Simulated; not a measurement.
## Single-point calculation of C10H

System: C10H (slab, 22 atoms in the cell).
Method: DFT LDA, scalar-relativistic, plane waves, PAW, PAW set soft_1, no spin polarisation.

The structure derives from an entry of the Crystallography Open Database. Figures and captions count atoms from 1; the log counts them from 0 in places.

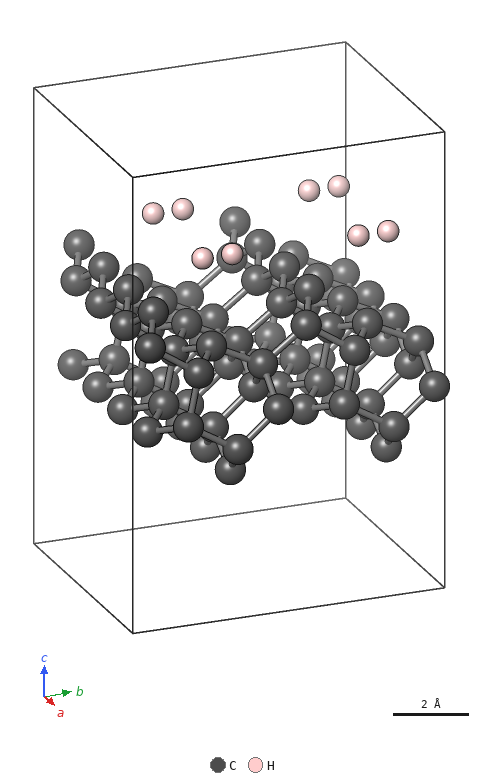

The input geometry (ball-and-stick view of the 2 × 2 repeat of the cell, with the vacuum cut short, seen slightly off an axis). An atom can appear more than once, as a periodic image.

**Key numbers**

| quantity | value |
| --- | --- |
| outcome | converged |
| electrons treated | 82 |
| free energy | −4865.2921 eV |
| work function, top face | 5.98 eV |
| work function, bottom face | 7.51 eV |
| Fermi energy | −2.183 eV |
| gap on the k-point mesh | none (metallic) |
| work function (upper face) | 5.98 eV |
| largest force (length of the vector) | 4.664 eV/Å |
| hardware | 1 thread of Arm Neoverse V2, 24 GiB of memory available, shared host |
| wall time | 1.8 min |
| peak memory | 0.77 GiB |

**Notes**

Warnings of the run: the PAW datasets were made with another functional; the exchange-correlation potential is rough where the density is thin.

**Input**
```yaml
crystal:
  lattice:
    - [4.9661349555, 0.0, 0.0]
    - [-1.2415337389, 4.6614480394, 0.0]
    - [0.0, 0.0, 22.4873200208]
  atoms:
    - { symbol: C, position: [0.1817011631, 0.7268046524, 0.1778780218] }
    - { symbol: C, position: [0.6817011631, 0.7268046524, 0.1778780218] }
    - { symbol: C, position: [0.4247049591, 0.6988198362, 0.2168212604] }
    - { symbol: C, position: [0.9247049591, 0.6988198362, 0.2168212604] }
    - { symbol: C, position: [0.0585721359, 0.2342885436, 0.2309619101] }
    - { symbol: C, position: [0.5585721359, 0.2342885436, 0.2309619101] }
    - { symbol: C, position: [0.3510370473, 0.4041481893, 0.2485812709] }
    - { symbol: C, position: [0.8510370473, 0.4041481893, 0.2485812709] }
    - { symbol: C, position: [0.4849042242, 0.9396168967, 0.2627219207] }
    - { symbol: C, position: [0.9849042242, 0.9396168967, 0.2627219207] }
    - { symbol: C, position: [0.2295604439, 0.918247904, 0.3048559204] }
    - { symbol: C, position: [0.7295604439, 0.918247904, 0.3048559204] }
    - { symbol: C, position: [0.3665782934, 0.4665673312, 0.313662673] }
    - { symbol: C, position: [0.8665782934, 0.4665673312, 0.313662673] }
    - { symbol: C, position: [0.153650458, 0.6146218997, 0.3309468968] }
    - { symbol: C, position: [0.653650458, 0.6146218997, 0.3309468968] }
    - { symbol: C, position: [0.2942801341, 0.1775207555, 0.3485673778] }
    - { symbol: C, position: [0.7942801341, 0.1775207555, 0.3485673778] }
    - { symbol: C, position: [0.0671363958, 0.2688337847, 0.3774269238] }
    - { symbol: C, position: [0.5671363958, 0.2688337847, 0.3774269238] }
    - { symbol: H, position: [0.430708265, 0.6279234016, 0.4258986848] }
    - { symbol: H, position: [0.430708265, 0.8184311386, 0.4258986848] }
basis:
  ecutwfc: 420
kpoints:
  mp_grid: { grid: [6, 6, 1] }
hamiltonian:
  xc: lda
  pseudopotentials: { kind: paw, paw: { folder: soft_1 } }
scf:
  occupations: { method: gaussian, width: 0.05 }
output:
  forces: true
  eigenvalues: true
  write_density: true
  write_potential: true
  elf: true
  volumetric_format: npy
efield:
  axis: 3
  dipole_correction: true
  ramp_width: 0.04
```

Launched with:
```bash
dft run input.yaml --threads 1 --pin off --max-ram 3072MiB --backend cpu --events-out ev --progress --plain --runs-dir out
```

**The program's output**
```
Warning: [file] the record states the generating functional pbe (its physics header spells it `PBE`), which answers neither for hamiltonian.xc's functional nor for the lda family's — results may be inconsistent (PPs are generated against a specific XC)
Warning: [file] the record states the generating functional pbe (its physics header spells it `PBE`), which answers neither for hamiltonian.xc's functional nor for the lda family's — results may be inconsistent (PPs are generated against a specific XC)
Engine: dft, aarch64-unknown-linux-gnu
Pseudopotentials: kind: paw
Pseudopotential: C, paw, valence charge 4, recommended cutoff 420 eV (normal), [file]
Pseudopotential: H, paw, valence charge 1, recommended cutoff 420 eV (normal), [file]
Functional definition: SPW92
  exchange = slater_x
  correlation = pw_c
Crystal: 22 atoms, lattice volume = 520.568 Å³
Basis set: ecut = 420 eV, 10105 PW (Γ)
Bands: 63, of which v1, the nominal top of the filled ones, is band 41 counted from 1 (40 counted from 0)
Symmetry: 1 space group operations
Space group: P1 (ITA 1), of the structure as read, at distance tolerance 8.0e-5 Å
k-points: 20 of 36 (time reversal used)
Non-local potential: C, projectors of the file, l = 0: 2, l = 1: 2, l = 2: 1
Non-local potential: H, projectors of the file, l = 0: 2, l = 1: 1
PAW form: soft (Blöchl's): semilocal exchange-correlation on the pseudo side does not see the compensation charge
PAW frozen core: C, regenerated for the run's functional, and the local potential with it (the file was generated under x = pbe(κ = 0.804, μ = 0.2195149727645171), c = pbe(β = 0.06672455060314922))
PAW one-centre angular grid: C, 110 points (default); XC on 64 Gauss nodes
PAW one-centre angular grid: H, 110 points (default); XC on 64 Gauss nodes
Initial wavefunctions: pseudopotential atomic-orbital guess
Functional: x = slater, c = lda
SCF iter   1: F=—  HF=-4872.276453 eV  |F-HF|=—  |Δ(HF+E_count)|=         —  Δρ=6.74e-2  dr2=2.08e1  ethr=3.10e-3  p=0.000 e·Å  D=8.80e-7 V/Å  ΔV_dip=-0.00 eV  dr2_dipole=7.68e-1  V_vac-E_F(+/−)=8.45/8.45 eV  ⟨swp⟩=8.8  Hψ=7670  notcnv=0  defer=139
efield: sawtooth ramp at fractional position 0.7819 (placed from the atoms, in the widest stretch of the axis that holds none; the zero of the levels goes with the place), width 0.0400; the density the first Hamiltonian is built on has a dipole p = 0.000 e·Å; the dipole correction subtracts the counter field D = 8.80e-7 V/Å, which shifts the + side's vacuum level by -0.00 eV against the − side's; the planar-averaged density in the ramp window peaks in size at 1.4e-6 e/Å³
preconditioner: auto → LDOS  [metal: Δε(μ)=0.039 eV  Ē_g=14.861 eV  σ=0.050 eV  W_gap=0.41  n_scr=76 (ndim 8)  ℏωp=14.7 eV  f_vac=0.650  D(μ)=10.67/eV (n_scr^D=66)  β→1.0]
SCF iter   2: F=—  HF=-4865.756568 eV  |F-HF|=—  |Δ(HF+E_count)|=    6.52e0  Δρ=2.23e-2  dr2=5.22e0  ethr=3.10e-3  p=0.154 e·Å  D=5.35e-2 V/Å  ΔV_dip=-1.20 eV  dr2_dipole=8.39e-1  V_vac-E_F(+/−)=6.82/8.02 eV  ⟨swp⟩=3.9  Hψ=3243  notcnv=0  defer=320
SCF iter   3: F=—  HF=-4865.356026 eV  |F-HF|=—  |Δ(HF+E_count)|=   4.01e-1  Δρ=8.10e-3  dr2=4.50e-1  ethr=3.10e-3  p=0.199 e·Å  D=6.91e-2 V/Å  ΔV_dip=-1.55 eV  dr2_dipole=5.27e-5  V_vac-E_F(+/−)=6.26/7.82 eV  ⟨swp⟩=2.2  Hψ=1684  notcnv=0  defer=320
SCF iter   4: F=—  HF=-4865.323575 eV  |F-HF|=—  |Δ(HF+E_count)|=   3.25e-2  Δρ=5.25e-3  dr2=3.43e-1  ethr=5.49e-4  p=0.190 e·Å  D=6.59e-2 V/Å  ΔV_dip=-1.48 eV  dr2_dipole=6.32e-2  V_vac-E_F(+/−)=6.17/7.65 eV  ⟨swp⟩=3.3  Hψ=2305  notcnv=0  defer=320
SCF iter   5: F=—  HF=-4865.300669 eV  |F-HF|=—  |Δ(HF+E_count)|=   2.29e-2  Δρ=2.67e-3  dr2=1.41e-1  ethr=4.18e-4  p=0.193 e·Å  D=6.71e-2 V/Å  ΔV_dip=-1.51 eV  dr2_dipole=2.88e-2  V_vac-E_F(+/−)=6.08/7.59 eV  ⟨swp⟩=2.0  Hψ=990  notcnv=0  defer=320
SCF iter   6: F=—  HF=-4865.293337 eV  |F-HF|=—  |Δ(HF+E_count)|=   7.33e-3  Δρ=1.28e-3  dr2=2.93e-2  ethr=1.72e-4  p=0.197 e·Å  D=6.86e-2 V/Å  ΔV_dip=-1.54 eV  dr2_dipole=5.58e-3  V_vac-E_F(+/−)=6.00/7.54 eV  ⟨swp⟩=1.1  Hψ=961  notcnv=0  defer=320
SCF iter   7: F=—  HF=-4865.292027 eV  |F-HF|=—  |Δ(HF+E_count)|=   1.31e-3  Δρ=3.42e-4  dr2=1.65e-3  ethr=3.58e-5  p=0.197 e·Å  D=6.86e-2 V/Å  ΔV_dip=-1.54 eV  dr2_dipole=2.21e-4  V_vac-E_F(+/−)=5.97/7.51 eV  ⟨swp⟩=2.1  Hψ=1329  notcnv=0  defer=320
SCF iter   8: F=—  HF=-4865.291971 eV  |F-HF|=—  |Δ(HF+E_count)|=   5.53e-5  Δρ=1.21e-4  dr2=2.04e-4  ethr=2.01e-6  p=0.196 e·Å  D=6.82e-2 V/Å  ΔV_dip=-1.53 eV  dr2_dipole=2.02e-5  V_vac-E_F(+/−)=5.97/7.51 eV  ⟨swp⟩=1.8  Hψ=1450  notcnv=0  defer=320
SCF iter   9: F=—  HF=-4865.291986 eV  |F-HF|=—  |Δ(HF+E_count)|=   1.43e-5  Δρ=2.70e-5  dr2=7.41e-6  ethr=2.48e-7  p=0.196 e·Å  D=6.80e-2 V/Å  ΔV_dip=-1.53 eV  dr2_dipole=4.12e-7  V_vac-E_F(+/−)=5.98/7.51 eV  ⟨swp⟩=2.4  Hψ=1461  notcnv=0  defer=320
SCF iter  10: F=—  HF=-4865.292105 eV  |F-HF|=—  |Δ(HF+E_count)|=   1.20e-4  Δρ=1.15e-5  dr2=1.48e-6  ethr=9.04e-9  p=0.195 e·Å  D=6.80e-2 V/Å  ΔV_dip=-1.53 eV  dr2_dipole=6.75e-8  V_vac-E_F(+/−)=5.98/7.51 eV  ⟨swp⟩=2.2  Hψ=1759  notcnv=0  defer=320
SCF iter  11: F=—  HF=-4865.292106 eV  |F-HF|=—  |Δ(HF+E_count)|=   4.21e-7  Δρ=6.57e-6  dr2=2.55e-7  ethr=1.80e-9  p=0.195 e·Å  D=6.79e-2 V/Å  ΔV_dip=-1.53 eV  dr2_dipole=8.05e-10  V_vac-E_F(+/−)=5.98/7.51 eV  ⟨swp⟩=2.2  Hψ=1231  notcnv=0  defer=320
SCF iter  12: F=-4865.292106 eV  HF=-4865.292106 eV  |F-HF|=2.14e-8  |Δ(HF+E_count)|=   5.47e-8  Δρ=2.79e-6  dr2=6.62e-8  ethr=1.22e-10  p=0.195 e·Å  D=6.79e-2 V/Å  ΔV_dip=-1.53 eV  dr2_dipole=6.60e-9  V_vac-E_F(+/−)=5.98/7.51 eV  ⟨swp⟩=36.9  Hψ=17054  notcnv=0
SCF 1 converged in 12 iterations: F = -4865.292106 eV  dr2 = 6.62e-8
  greatest PAW one-centre occupation: 0.695 electrons in one spin orbital (limit 2), on the C atom at site 0 (counted from 0), in its partial waves of l = 0
```

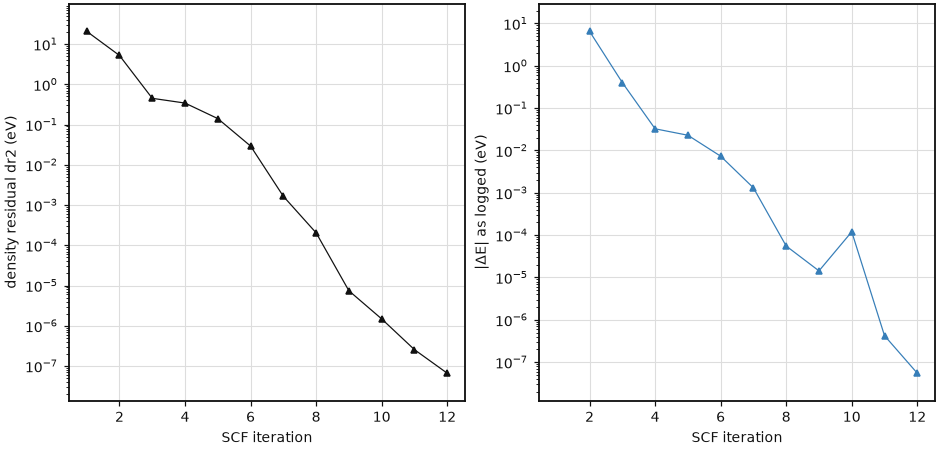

Convergence of the self-consistent field: density residual dr2 and size of the energy change against the SCF iteration. The residual falls at every step.

```
WARN: The output density's exchange-correlation potential varies sharply where the density is thin. Do not read a vacuum level from v_tot or v_xc, or from such a field of the output density. On a cell that repeats whose density bears no net charge and no dipole along the vacuum's axis use v_es (v_loc + v_h of the components); under efield.dipole_correction with no amplitude use v_es + v_field, which holds any external_charges[].barrier, or the levels of the report's work_function block, which leave it out; under a non-zero efield.amplitude the vacuum is tilted and has no level; on a cell that repeats and bears such a dipole with no correction it is tilted too, and efield.dipole_correction with no amplitude gives each side of its ramp a level where efield: is served; in a cell that repeats whose density bears a net charge (total_charge, or a fill off its count) it is curved and has none; of a slab under crystal.periodic whose density bears no net charge use v_es, which has a level on each side, short of where the two are joined; of another it falls or rises all the way out and has none; of a slab beside external_charges read slab_vacuum_level instead, which it has where they leave it neutral. The grid or the basis barely resolves most such structure, and the values can differ between equally converged runs; as a rule a tighter scf.convergence.dr2_threshold does not remove it. Where the density itself ripples (under the LDA too) a higher basis.ecutwfc lessens it. The files hold the spikes' plane waves up to the density's cutoff. Files: v_tot_of_output_density and the like, and their columns of v_z.tsv (output.write_potential); v_xc_of_output_density and the like, and their columns of v_comp_z.tsv (output.write_potential_components). Measured: with its Gaussian average of σ = 0.25 Å subtracted twice, the exchange-correlation potential is over 0.1 eV at 298 of the grid points where the equally averaged density (valence and model cores) is under 1e-3 e/Å³, and 0.370 eV at the most among them, at an averaged density of 4.0e-5 e/Å³. The input density's (outcome.potential() and, of a run that writes arrays, v_tot and v_xc) is over 0.1 eV, so measured, at 317 points of its own thin density, 0.369 eV at the most. See output.write_potential in the manual, Limitations
SCF converged after 12 iterations
Free energy (F): -4865.292106 eV
Harris-Foulkes:  -4865.292106 eV  (|F-HF|=2.14e-8)
Internal energy: -4865.283257 eV  (E = F + TS)
E sigma→0 (E₀):  -4865.287681 eV
Entropy (-TS):   -0.008849 eV (-0.402 meV/atom)
Fermi energy:    -2.183294 eV
Dipole field:    D = 0.067875 V/Å  (p = 0.195266 e·Å, saw-weighted, corrected)
Work function:   Φ+ = 5.9800 eV   Φ− = 7.5063 eV
Levels:          The Fermi level and band energies are counted from a zero that moves with the ramp; work functions are not
--- Per-component energies (eV) ---
  E_band       = -880.291587
  E_kinetic    = 1774.479331
  E_local      = -60257.359069  (includes V_loc(G=0)·N_el)
  E_nonlocal   = 491.424800
  E_hartree    = 29223.043643
  E_xc         = -945.384921
  E_vxc        = -1170.261998  (∫ρ·V_xc dr)
  E_paw        = -1846.401571  (= ΣΔE_a)
  E_vpaw       = -166.823679  (= ΣTr[D̂ρ^β])
  E_aug_tail   = -0.001445  (compensation charges beyond the density's cutoff)
  E_efield     = 0.006627  (sawtooth field / dipole correction)
  E_vefield    = 2.155700  (∫n·V_field dr)
  E_ewald      = 26693.652699
  E_core_change = 1.256649  (= ΣΔE_core)
  E_smearing   = -0.008849  (= −TS)
  E_closure    = -0.000000  (closes the sum)
  Σ components = -4865.292106   (vs F -4865.292106, Δ=0.00e0)
--- Forces (eV/Å), atoms counted from 1 ---
  atom   1  C      0.01120133    -0.78459263     2.81961061
  atom   2  C     -0.01172976    -0.78118637     2.85468066
  atom   3  C      0.00098274    -0.03497263    -1.97329738
  atom   4  C      0.00910344    -0.05175431    -1.96984957
  atom   5  C      0.00630788     1.19792045     2.32303495
  atom   6  C     -0.01650577     1.20906076     2.32475411
  atom   7  C      0.01437931    -1.98752762    -4.21891226
  atom   8  C     -0.00665904    -1.99030649    -4.16826534
  atom   9  C     -0.00803292     1.57560181     0.83503465
  atom  10  C     -0.00207874     1.57118535     0.82960643
  atom  11  C     -0.00755843    -0.02995680    -0.03085615
  atom  12  C     -0.00130486    -0.02555805    -0.01452402
  atom  13  C     -0.00164759     0.03910722     0.23868922
  atom  14  C      0.00659627     0.06666729     0.13181234
  atom  15  C     -0.14034206    -0.06267341    -0.19799188
  atom  16  C      0.13257021     0.02561506    -0.29954907
  atom  17  C     -0.01712291    -0.09753035    -0.22720858
  atom  18  C      0.02814011    -0.09616718    -0.03368547
  atom  19  C     -0.08234067    -0.03085582    -0.04340090
  atom  20  C      0.01141085    -0.30336542     0.28808613
  atom  21  H     -0.68186198     2.96225492     0.24112905
  atom  22  H      0.75648970    -2.37094397     0.29032091
  max |Σ_I F_I| component: 7.82e-4 eV/Å
--- Band table (eV; the first three rows and the last of 20) ---
  k-point 0: bands = ["-23.7171", "-20.9509", "-19.3853", "-18.4752", "-18.4271", "-17.9728", "-17.3810", "-17.1989", "-16.1464", "-15.7463", "-14.7731", "-14.2809", "-13.9931", "-13.6095", "-12.7894", "-12.3498", "-11.9211", "-11.6131", "-10.3351", "-10.2339", "-9.9331", "-9.1308", "-8.5360", "-8.4733", "-8.2153", "-7.7772", "-7.2402", "-7.0350", "-6.9192", "-6.4859", "-6.4051", "-5.7804", "-5.5402", "-5.2431", "-4.8373", "-4.2678", "-3.1666", "-3.0569", "-2.9385", "-2.7641", "-2.3526", "-2.2471", "-1.4802", "-1.0945", "-0.2796", "-0.1995", "0.4290", "2.6579", "3.2967", "3.5824", "3.7936", "4.2419", "4.4064", "4.4443", "4.5577", "4.8289", "4.8404", "4.9326", "5.2737", "5.3547", "5.5564", "5.8126", "6.0590"]
  k-point 1: bands = ["-23.5947", "-20.9813", "-19.4413", "-19.4163", "-18.2462", "-17.8651", "-17.4829", "-16.5038", "-16.1675", "-15.6254", "-14.5338", "-14.3778", "-14.0166", "-13.4629", "-12.8358", "-12.6359", "-11.9497", "-10.9996", "-10.4034", "-10.1325", "-9.9311", "-8.9469", "-8.6661", "-8.6601", "-8.4123", "-7.9266", "-7.3619", "-6.9606", "-6.7597", "-6.7477", "-6.4584", "-5.8206", "-5.4698", "-5.0711", "-4.9467", "-4.5246", "-3.1142", "-3.0981", "-3.0088", "-2.7651", "-2.4507", "-2.3441", "-1.5012", "-1.0718", "-0.3876", "-0.2142", "0.4203", "2.6476", "3.4474", "3.7464", "3.9076", "4.3177", "4.3769", "4.5878", "4.7012", "4.7754", "4.8860", "5.0390", "5.2669", "5.6222", "5.7112", "5.9331", "6.1709"]
  k-point 2: bands = ["-23.2640", "-21.3588", "-19.9158", "-19.4168", "-18.3794", "-18.2464", "-17.4828", "-16.1675", "-15.6254", "-15.2324", "-14.5339", "-14.2314", "-14.0158", "-13.4629", "-12.8361", "-12.6914", "-10.9998", "-10.7136", "-10.4049", "-10.1332", "-9.9656", "-8.9478", "-8.8651", "-8.8019", "-8.6610", "-8.4976", "-7.9226", "-6.9614", "-6.5916", "-6.5807", "-6.4584", "-6.2294", "-5.6778", "-5.4643", "-4.7333", "-4.0738", "-3.5241", "-3.0894", "-2.9016", "-2.7437", "-2.4686", "-2.4450", "-1.3750", "-1.0712", "-0.8715", "-0.2923", "0.4166", "2.6561", "3.6385", "4.0057", "4.1500", "4.2247", "4.6978", "4.8106", "4.9641", "5.0199", "5.2508", "5.3820", "5.5697", "5.7824", "5.9818", "6.2725", "6.4115"]
  k-point 19: bands = ["-22.0324", "-22.0133", "-20.3680", "-20.3643", "-18.8180", "-18.8065", "-17.4596", "-17.4485", "-14.1557", "-14.1541", "-14.0058", "-13.9931", "-12.5812", "-12.5457", "-11.6451", "-11.6307", "-10.8730", "-10.8596", "-10.2774", "-10.2644", "-9.3072", "-9.2991", "-9.0739", "-9.0499", "-8.4825", "-8.4253", "-8.2282", "-8.1658", "-7.7714", "-7.7340", "-7.3315", "-7.2858", "-6.6353", "-6.4764", "-6.3180", "-4.5303", "-3.9306", "-2.7796", "-2.7593", "-2.3832", "-2.3457", "-1.6706", "-1.6368", "-1.0108", "-0.9990", "-0.0021", "0.0653", "3.3542", "3.4782", "3.7934", "4.3273", "4.7559", "5.1241", "5.4560", "5.7457", "5.8904", "6.2667", "6.2935", "6.4445", "6.5497", "6.7243", "6.8884", "6.9535"]
```

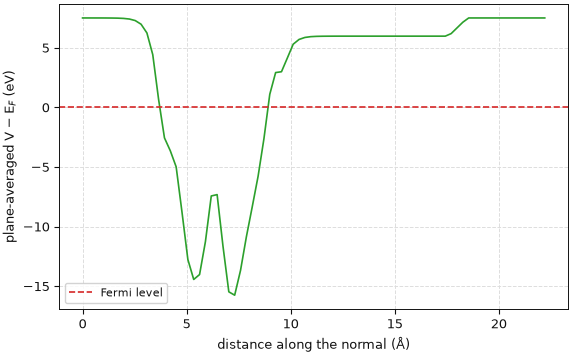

Plane average of the electrostatic potential energy of an electron across the cell, from the Fermi level. The vacuum level lies 5.98 eV above the Fermi level on the upper side and 7.51 eV on the lower.

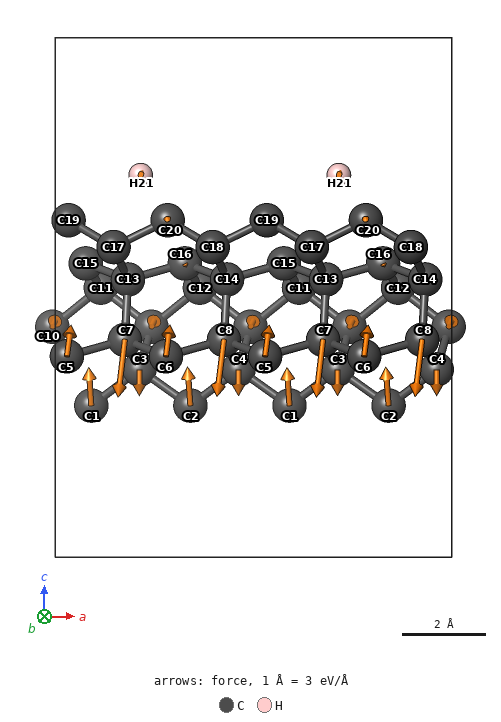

Forces on the atoms as orange arrows (ball-and-stick view of the 2 × 1 repeat of the cell, with the vacuum cut short, along the b axis; atoms are numbered from 1 in the order of the input); the smallest are left out. The largest act on C7 (4.66 eV/Å); C8 (4.62 eV/Å); H21 (3.05 eV/Å); C2 (2.96 eV/Å), among others. The geometry is not a stationary point of this energy.

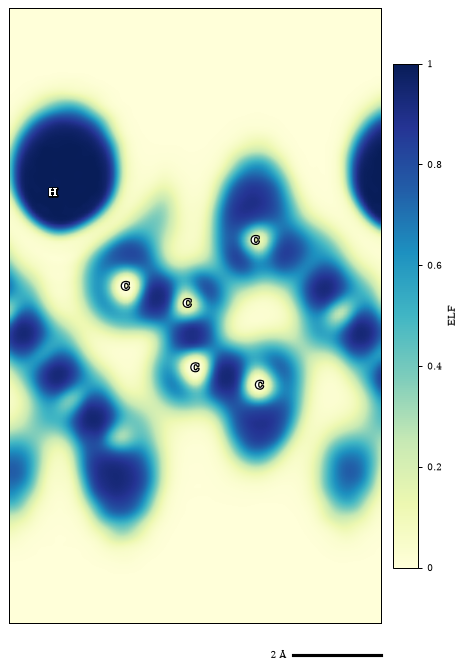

Electron localisation function on the (110) plane of the calculation cell, a cut from vacuum to vacuum. The section cuts through C and H sites. C–C (1.52 Å): the ELF peaks at about 0.95 between the atoms, which marks a shared electron pair. The fields are those of the smooth PAW valence density.
